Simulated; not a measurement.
## Run report: C3H9B, molecular dynamics (part 1 of 3)

C3H9B, computed with RKS PBE0-D4/def2-SVP.

Figures and captions count atoms from 1; the log counts them from 0 in places.

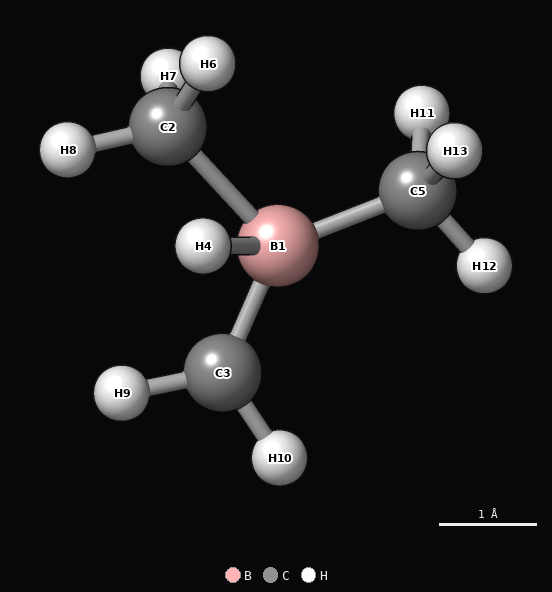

**Figure 1.** The structure as given in the input (ball-and-stick view, seen at a tilt; atoms are numbered from 1 in the order of the input). Bond lengths as drawn: B–C 1.44 to 1.78 Å, B–H 1.29 Å and C–H 1.09 to 1.10 Å.

Input file:
```yaml
crystal:
  periodic: [false, false, false]
  atoms:
    - {symbol: B, position_ang: [-0.319976, 0.007140, -0.116208]}
    - {symbol: C, position_ang: [1.068883, 0.626184, 0.802456]}
    - {symbol: C, position_ang: [-1.572534, 0.138146, 0.584302]}
    - {symbol: H, position_ang: [0.037769, -0.226180, 1.100239]}
    - {symbol: C, position_ang: [0.122673, -0.707829, -1.441038]}
    - {symbol: H, position_ang: [1.925244, -0.046064, 0.797545]}
    - {symbol: H, position_ang: [1.255234, 1.431590, 0.088617]}
    - {symbol: H, position_ang: [0.951916, 1.090579, 1.784296]}
    - {symbol: H, position_ang: [-1.678864, 0.641185, 1.542411]}
    - {symbol: H, position_ang: [-2.500499, -0.291352, 0.212566]}
    - {symbol: H, position_ang: [0.641463, -0.019772, -2.117745]}
    - {symbol: H, position_ang: [-0.741150, -1.103804, -1.979618]}
    - {symbol: H, position_ang: [0.810041, -1.539823, -1.257723]}
basis:
  gaussian: {orbitals: def2-SVP}
hamiltonian: {xc: pbe0, dispersion: d4}
md: {n_steps: 40, timestep: 1.0, temperature: 1500, ensemble: nve, seed: 963, initial_velocities: maxwell_boltzmann}
```

Run on 4 threads of Arm Neoverse V1, 23 GiB of memory available, shared host.

Run as:
```bash
dft run in.yaml --threads 4 --pin off --events-out ev --progress --plain --max-ram 9574MiB
```

What the program printed:
```
Functional definition: PBE0
  name "PBE0"
  cite "Adamo & Barone, J. Chem. Phys. 110, 6158 (1999) doi:10.1063/1.478522"
  cite "Perdew, Burke & Ernzerhof, Phys. Rev. Lett. 77, 3865 (1996) doi:10.1103/PhysRevLett.77.3865"
  parent pbe
  parameter a = 0.25
  parameter kappa = 0.804
  parameter beta = 0.06672455060314922
  exchange = (1 - a)*pbe_x(kappa = kappa, mu = beta*pi^2/3) + a*exact_x
  correlation = pbe_c(beta = beta)
1155 factors; integrals over basis functions are off by at most 3.1e-4 eV
mean field evaluation 1: about -3915.0159 eV, gradient 5.9e1 eV
mean field evaluation 2: about -3913.2192 eV, gradient 6.2e1 eV
mean field evaluation 4: about -3924.0241 eV, gradient 3.7e0 eV
mean field evaluation 8: about -3924.0548 eV, gradient 3.1e-2 eV
mean field -3924.05480064 eV, -144.2063541036 hartree, gradient 8.4e-5 eV, S^2 0.000000; 0 other end points of the search recorded, 0 dependent functions left out
the calculation of the forces begins
reference -3924.05482704 eV, -144.2063550738 hartree; 16, 16 occupied and 85, 85 virtual orbitals, 1155 factors
md step     0: t =     0.00 fs  T =  1500.0 K  F+E_penalty+E_count = -3924.22926073 eV  E_kin = 2.132790 eV  conserved = -3922.09647075 eV  (23 SCF iters)
these checks for a lower state are left out or cut short: starts, cluster_reference, orbital_swaps, neighbouring_geometries, increment
1155 factors; integrals over basis functions are off by at most 3.8e-4 eV
mean field evaluation 16: about -3923.8280 eV, gradient 7.4e-2 eV
mean field -3923.82460503 eV, -144.1978945709 hartree, gradient 5.8e-5 eV, S^2 0.000000; 0 other end points of the search recorded, 0 dependent functions left out
the calculation of the forces begins
reference -3923.82463138 eV, -144.1978955394 hartree; 16, 16 occupied and 85, 85 virtual orbitals, 1155 factors
md step     1: t =     1.00 fs  T =  1355.5 K  F+E_penalty+E_count = -3923.99915146 eV  E_kin = 1.927265 eV  conserved = -3922.07188632 eV  (25 SCF iters, 5 dispersion substeps)
[... from here on the SCF iterations and repeated set-up lines of each step are left out, up to the last step ...]
md step     2: t =     2.00 fs  T =  1021.7 K  F+E_penalty+E_count = -3923.49776243 eV  E_kin = 1.452784 eV  conserved = -3922.04497877 eV  (25 SCF iters, 5 dispersion substeps)
md step     3: t =     3.00 fs  T =   760.3 K  F+E_penalty+E_count = -3923.11846071 eV  E_kin = 1.081076 eV  conserved = -3922.03738431 eV  (25 SCF iters, 5 dispersion substeps)
md step     4: t =     4.00 fs  T =   670.2 K  F+E_penalty+E_count = -3922.99378429 eV  E_kin = 0.952895 eV  conserved = -3922.04088902 eV  (24 SCF iters, 5 dispersion substeps)
md step     5: t =     5.00 fs  T =   720.9 K  F+E_penalty+E_count = -3923.07332587 eV  E_kin = 1.025019 eV  conserved = -3922.04830705 eV  (24 SCF iters, 5 dispersion substeps)
md step     6: t =     6.00 fs  T =   823.9 K  F+E_penalty+E_count = -3923.23253426 eV  E_kin = 1.171469 eV  conserved = -3922.06106507 eV  (23 SCF iters, 5 dispersion substeps)
md step     7: t =     7.00 fs  T =   854.3 K  F+E_penalty+E_count = -3923.28594199 eV  E_kin = 1.214722 eV  conserved = -3922.07122018 eV  (24 SCF iters, 5 dispersion substeps)
md step     8: t =     8.00 fs  T =   753.1 K  F+E_penalty+E_count = -3923.12938512 eV  E_kin = 1.070855 eV  conserved = -3922.05852990 eV  (25 SCF iters, 5 dispersion substeps)
md step     9: t =     9.00 fs  T =   691.1 K  F+E_penalty+E_count = -3923.01163415 eV  E_kin = 0.982589 eV  conserved = -3922.02904516 eV  (24 SCF iters, 5 dispersion substeps)
md step    10: t =    10.00 fs  T =   887.8 K  F+E_penalty+E_count = -3923.32063374 eV  E_kin = 1.262290 eV  conserved = -3922.05834402 eV  (23 SCF iters, 5 dispersion substeps)
md step    11: t =    11.00 fs  T =  1105.0 K  F+E_penalty+E_count = -3923.66473053 eV  E_kin = 1.571113 eV  conserved = -3922.09361735 eV  (24 SCF iters, 5 dispersion substeps)
md step    12: t =    12.00 fs  T =  1025.0 K  F+E_penalty+E_count = -3923.52921947 eV  E_kin = 1.457342 eV  conserved = -3922.07187724 eV  (24 SCF iters, 5 dispersion substeps)
md step    13: t =    13.00 fs  T =   777.2 K  F+E_penalty+E_count = -3923.14990198 eV  E_kin = 1.105094 eV  conserved = -3922.04480758 eV  (24 SCF iters, 5 dispersion substeps)
md step    14: t =    14.00 fs  T =   613.0 K  F+E_penalty+E_count = -3922.91150202 eV  E_kin = 0.871661 eV  conserved = -3922.03984145 eV  (25 SCF iters, 5 dispersion substeps)
md step    15: t =    15.00 fs  T =   604.8 K  F+E_penalty+E_count = -3922.90645923 eV  E_kin = 0.859975 eV  conserved = -3922.04648388 eV  (25 SCF iters, 5 dispersion substeps)
md step    16: t =    16.00 fs  T =   689.9 K  F+E_penalty+E_count = -3923.03618340 eV  E_kin = 0.980960 eV  conserved = -3922.05522345 eV  (25 SCF iters, 5 dispersion substeps)
md step    17: t =    17.00 fs  T =   767.1 K  F+E_penalty+E_count = -3923.15657474 eV  E_kin = 1.090685 eV  conserved = -3922.06588975 eV  (26 SCF iters, 5 dispersion substeps)
md step    18: t =    18.00 fs  T =   732.7 K  F+E_penalty+E_count = -3923.11359230 eV  E_kin = 1.041782 eV  conserved = -3922.07181038 eV  (27 SCF iters, 5 dispersion substeps)
md step    19: t =    19.00 fs  T =   570.3 K  F+E_penalty+E_count = -3922.86606120 eV  E_kin = 0.810905 eV  conserved = -3922.05515622 eV  (25 SCF iters, 5 dispersion substeps)
md step    20: t =    20.00 fs  T =   484.1 K  F+E_penalty+E_count = -3922.71549749 eV  E_kin = 0.688389 eV  conserved = -3922.02710871 eV  (24 SCF iters, 5 dispersion substeps)
md step    21: t =    21.00 fs  T =   666.3 K  F+E_penalty+E_count = -3923.00915731 eV  E_kin = 0.947408 eV  conserved = -3922.06174911 eV  (25 SCF iters, 5 dispersion substeps)
md step    22: t =    22.00 fs  T =   852.0 K  F+E_penalty+E_count = -3923.29817488 eV  E_kin = 1.211371 eV  conserved = -3922.08680423 eV  (25 SCF iters, 5 dispersion substeps)
md step    23: t =    23.00 fs  T =   803.9 K  F+E_penalty+E_count = -3923.20491979 eV  E_kin = 1.143016 eV  conserved = -3922.06190429 eV  (25 SCF iters, 5 dispersion substeps)
md step    24: t =    24.00 fs  T =   677.0 K  F+E_penalty+E_count = -3923.01140679 eV  E_kin = 0.962576 eV  conserved = -3922.04883106 eV  (26 SCF iters, 5 dispersion substeps)
md step    25: t =    25.00 fs  T =   608.0 K  F+E_penalty+E_count = -3922.91629005 eV  E_kin = 0.864529 eV  conserved = -3922.05176086 eV  (26 SCF iters, 5 dispersion substeps)
md step    26: t =    26.00 fs  T =   591.8 K  F+E_penalty+E_count = -3922.89331954 eV  E_kin = 0.841513 eV  conserved = -3922.05180620 eV  (25 SCF iters, 5 dispersion substeps)
md step    27: t =    27.00 fs  T =   616.7 K  F+E_penalty+E_count = -3922.92907687 eV  E_kin = 0.876844 eV  conserved = -3922.05223324 eV  (25 SCF iters, 5 dispersion substeps)
md step    28: t =    28.00 fs  T =   671.9 K  F+E_penalty+E_count = -3923.01213993 eV  E_kin = 0.955298 eV  conserved = -3922.05684198 eV  (25 SCF iters, 5 dispersion substeps)
md step    29: t =    29.00 fs  T =   715.0 K  F+E_penalty+E_count = -3923.08175805 eV  E_kin = 1.016680 eV  conserved = -3922.06507776 eV  (25 SCF iters, 5 dispersion substeps)
md step    30: t =    30.00 fs  T =   693.9 K  F+E_penalty+E_count = -3923.05147104 eV  E_kin = 0.986633 eV  conserved = -3922.06483824 eV  (25 SCF iters, 5 dispersion substeps)
md step    31: t =    31.00 fs  T =   690.2 K  F+E_penalty+E_count = -3923.01645710 eV  E_kin = 0.981373 eV  conserved = -3922.03508389 eV  (26 SCF iters, 5 dispersion substeps)
md step    32: t =    32.00 fs  T =   920.1 K  F+E_penalty+E_count = -3923.36662867 eV  E_kin = 1.308256 eV  conserved = -3922.05837277 eV  (25 SCF iters, 5 dispersion substeps)
md step    33: t =    33.00 fs  T =  1189.8 K  F+E_penalty+E_count = -3923.78618320 eV  E_kin = 1.691679 eV  conserved = -3922.09450434 eV  (29 SCF iters, 5 dispersion substeps)
md step    34: t =    34.00 fs  T =  1188.0 K  F+E_penalty+E_count = -3923.75878706 eV  E_kin = 1.689234 eV  conserved = -3922.06955317 eV  (28 SCF iters, 5 dispersion substeps)
md step    35: t =    35.00 fs  T =  1051.7 K  F+E_penalty+E_count = -3923.54325227 eV  E_kin = 1.495438 eV  conserved = -3922.04781403 eV  (25 SCF iters, 5 dispersion substeps)
md step    36: t =    36.00 fs  T =   978.3 K  F+E_penalty+E_count = -3923.44055843 eV  E_kin = 1.391053 eV  conserved = -3922.04950513 eV  (25 SCF iters, 5 dispersion substeps)
md step    37: t =    37.00 fs  T =   980.6 K  F+E_penalty+E_count = -3923.44769997 eV  E_kin = 1.394314 eV  conserved = -3922.05338570 eV  (26 SCF iters, 5 dispersion substeps)
md step    38: t =    38.00 fs  T =  1017.8 K  F+E_penalty+E_count = -3923.50114042 eV  E_kin = 1.447177 eV  conserved = -3922.05396370 eV  (26 SCF iters, 5 dispersion substeps)
md step    39: t =    39.00 fs  T =  1074.4 K  F+E_penalty+E_count = -3923.58467259 eV  E_kin = 1.527678 eV  conserved = -3922.05699480 eV  (26 SCF iters, 5 dispersion substeps)
these checks for a lower state are left out or cut short: starts, cluster_reference, orbital_swaps, neighbouring_geometries, increment
1155 factors; integrals over basis functions are off by at most 6.0e-4 eV
mean field -3923.46958857 eV, -144.1848479568 hartree, gradient 6.1e-5 eV, S^2 0.000000; 0 other end points of the search recorded, 0 dependent functions left out
the calculation of the forces begins
reference -3923.46961559 eV, -144.1848489498 hartree; 16, 16 occupied and 85, 85 virtual orbitals, 1155 factors
1155 factors; integrals over basis functions are off by at most 6.0e-4 eV
mean field -3923.46958857 eV, -144.1848479568 hartree, gradient 6.1e-5 eV, S^2 0.000000; 1 other end points of the search recorded, 0 dependent functions left out
the calculation of the forces begins
reference -3923.46961559 eV, -144.1848489498 hartree; 16, 16 occupied and 85, 85 virtual orbitals, 1155 factors
md step    40: t =    40.00 fs  T =  1112.3 K  F+E_penalty+E_count = -3923.65035433 eV  E_kin = 1.581536 eV  conserved = -3922.06881875 eV  (27 SCF iters, 5 dispersion substeps)
```

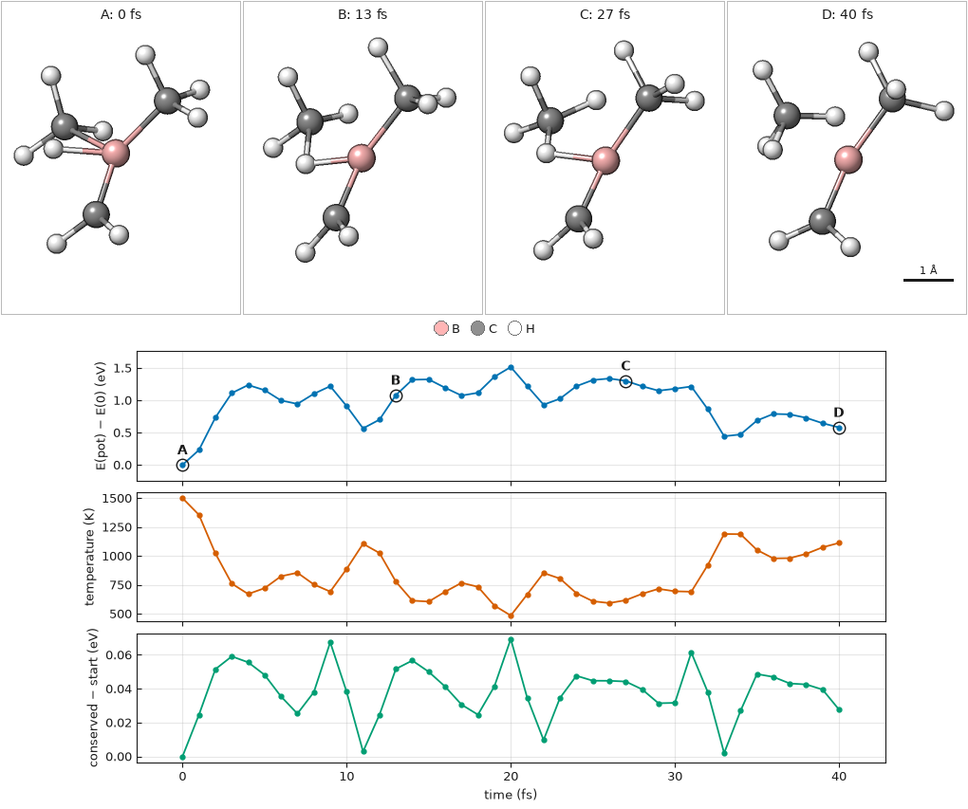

**Figure 2.** Frames of the molecular dynamics (ball-and-stick, seen at a tilt) above the curves, on which the letters mark them. The trajectory kept here has 41 frames over 40 fs. The temperature starts at 1500 K, ranges from 484 to 1500 K and averages 837 K over the second half. The potential energy ends 0.579 eV above its first value. The conserved quantity stays within 0.069 eV. After an unweighted best fit of the last frame on the first, the root-mean-square displacement is 0.45 Å.

```
Total energy: -3923.65038135 eV, -144.1914919689 hartree
Atom 0 at    -0.616918    -0.108888    -0.227905 Å, force    -0.338442     0.236956     0.683764 eV/Å
Atom 1 at     1.325552     0.558562     0.864155 Å, force     0.689694     1.603152     1.622862 eV/Å
Atom 2 at    -1.744217     0.167416     0.602284 Å, force     0.672777    -1.105485    -2.991482 eV/Å
Atom 3 at     0.395600     0.275710     1.289619 Å, force    -1.778898    -1.063071    -0.281234 eV/Å
Atom 4 at     0.210645    -0.621617    -1.433989 Å, force     0.295304     1.576909    -1.169029 eV/Å
Atom 5 at     2.044554    -0.228310     1.084903 Å, force     0.461434     0.236279    -0.186232 eV/Å
Atom 6 at     1.351114     1.086335    -0.056382 Å, force    -0.042807    -0.319685    -1.511535 eV/Å
Atom 7 at     1.346756     1.466403     1.478528 Å, force     1.133686     0.036092     0.936561 eV/Å
Atom 8 at    -1.709441     0.476817     1.594722 Å, force    -0.201187     0.769597     1.941733 eV/Å
Atom 9 at    -2.717319    -0.062433     0.131116 Å, force     0.123887     0.122588     0.371291 eV/Å
Atom 10 at     0.106214     0.148731    -2.362612 Å, force     0.615756    -1.990843     1.945362 eV/Å
Atom 11 at    -0.243446    -1.566385    -1.627083 Å, force    -0.983403    -1.076552    -1.039895 eV/Å
Atom 12 at     1.250672    -0.986482    -1.197812 Å, force    -0.647801     0.974065    -0.322167 eV/Å
Dipole moment:     0.426612    -0.013603    -0.041896 e Å
```

Trajectory as extended XYZ (Å, eV, eV/Å), 41 frames, from step=0 to step=40:
```
13
Properties=species:S:1:pos:R:3:forces:R:3 step=0 time_fs=0.0 energy=-3924.22926 temperature=1500.0
B    -0.3200    0.0071   -0.1162    0.2540   0.0878  -0.1503
C     1.0689    0.6262    0.8025   -0.2304  -0.1395  -0.0688
C    -1.5725    0.1381    0.5843    0.0095   0.0118   0.0228
H     0.0378   -0.2262    1.1002   -0.0262  -0.0331   0.1051
C     0.1227   -0.7078   -1.4410   -0.0405   0.0501   0.1142
H     1.9252   -0.0461    0.7975    0.2471  -0.1825   0.0010
H     1.2552    1.4316    0.0886    0.0445   0.2161  -0.1906
H     0.9519    1.0906    1.7843   -0.0301   0.1179   0.2540
H    -1.6789    0.6412    1.5424   -0.0217   0.1389   0.2725
H    -2.5005   -0.2914    0.2126   -0.2759  -0.1336  -0.1206
H     0.6415   -0.0198   -2.1177    0.1246   0.1801  -0.1613
H    -0.7411   -1.1038   -1.9796   -0.2280  -0.1023  -0.1333
H     0.8100   -1.5398   -1.2577    0.1732  -0.2116   0.0554
13
Properties=species:S:1:pos:R:3:forces:R:3 step=1 time_fs=1.0 energy=-3923.99915 temperature=1355.5
B    -0.3295    0.0099   -0.1247    0.3726   0.0986   0.5756
C     1.0659    0.6150    0.7916    0.2553   0.2222   0.5188
C    -1.5778    0.1339    0.5866    0.1825   0.8280   1.3184
H     0.0470   -0.1694    1.1510   -0.1652  -0.0402  -0.6607
C     0.1308   -0.6945   -1.4330   -0.4554  -2.9493   0.1122
H     1.9326   -0.0595    0.8116   -0.0894  -0.1139  -0.0137
H     1.3017    1.4128    0.0675   -0.1954   0.0353   0.1096
H     0.9492    1.0807    1.7926    0.1373   0.0927  -0.2831
H    -1.6976    0.6833    1.5675    0.1932  -0.5207  -0.9208
H    -2.5007   -0.3039    0.2456   -0.6196  -0.2886  -0.2936
H     0.6323   -0.0695   -2.1241    0.6886   1.3013  -0.9944
H    -0.7872   -1.1043   -1.9937    1.2810   0.2250   0.7435
H     0.9272   -1.5386   -1.2499   -1.5854   1.1095  -0.2117
13
Properties=species:S:1:pos:R:3:forces:R:3 step=2 time_fs=2.0 energy=-3923.49776 temperature=1021.7
B    -0.3387    0.0127   -0.1327    0.4363   0.1673   1.1093
C     1.0632    0.6040    0.7811    0.7871   0.5571   0.9215
C    -1.5829    0.1304    0.5900    0.1580   1.2906   1.9751
H     0.0546   -0.1130    1.1954   -0.2889  -0.1392  -1.1960
C     0.1385   -0.6835   -1.4248   -0.6123  -4.3400  -0.0343
H     1.9390   -0.0740    0.8255   -0.4254  -0.0379  -0.0413
H     1.3463    1.3944    0.0474   -0.4413  -0.1443   0.4136
H     0.9477    1.0716    1.7983    0.2854   0.1121  -0.6700
H    -1.7146    0.7204    1.5838    0.3517  -0.9589  -1.6012
H    -2.5069   -0.3192    0.2757   -0.6920  -0.3157  -0.3502
H     0.6297   -0.1068   -2.1400    0.9452   1.8972  -1.4484
H    -0.8211   -1.1027   -2.0006    2.1118   0.3284   1.1994
H     1.0291   -1.5267   -1.2440   -2.6155   1.5834  -0.2774
13
Properties=species:S:1:pos:R:3:forces:R:3 step=3 time_fs=3.0 energy=-3923.11846 temperature=760.3
B    -0.3474    0.0156   -0.1397    0.4454   0.2637   1.4633
C     1.0611    0.5934    0.7713    1.2510   0.8136   1.1379
C    -1.5879    0.1279    0.5949   -0.0973   1.3547   2.0447
H     0.0594   -0.0580    1.2284   -0.3991  -0.2880  -1.5023
C     0.1458   -0.6760   -1.4167   -0.1974  -4.3478  -0.7800
H     1.9414   -0.0889    0.8390   -0.6770  -0.0092  -0.0762
H     1.3867    1.3745    0.0313   -0.6518  -0.2472   0.6294
H     0.9490    1.0637    1.7975    0.3966   0.1853  -0.8421
H    -1.7281    0.7483    1.5847    0.4422  -1.1493  -1.8061
H    -2.5196   -0.3376    0.3026   -0.4423  -0.1883  -0.3038
H     0.6361   -0.1260   -2.1698    0.6308   1.7505  -1.0581
H    -0.8347   -1.0979   -1.9961    2.4291   0.2631   1.3425
H     1.1061   -1.4997   -1.2409   -3.1304   1.5990  -0.2491
13
Properties=species:S:1:pos:R:3:forces:R:3 step=4 time_fs=4.0 energy=-3922.99378 temperature=670.2
B    -0.3558    0.0188   -0.1454    0.4062   0.3604   1.6635
C     1.0600    0.5835    0.7625    1.5622   0.9802   1.2162
C    -1.5930    0.1265    0.6015   -0.4483   1.0801   1.6488
H     0.0604   -0.0057    1.2470   -0.5002  -0.4532  -1.6230
C     0.1529   -0.6720   -1.4092    0.6207  -3.5800  -1.8583
H     1.9373   -0.1039    0.8517   -0.7943  -0.0581  -0.1087
H     1.4208    1.3524    0.0212   -0.7899  -0.2372   0.6998
H     0.9541    1.0575    1.7887    0.4667   0.3007  -0.8032
H    -1.7375    0.7652    1.5684    0.4604  -1.0896  -1.5965
H    -2.5366   -0.3577    0.3265    0.0016   0.0366  -0.2146
H     0.6486   -0.1283   -2.2097   -0.0218   1.2020  -0.0818
H    -0.8251   -1.0906   -1.9787    2.3612   0.0676   1.2458
H     1.1530   -1.4574   -1.2401   -3.3244   1.3907  -0.1878
```
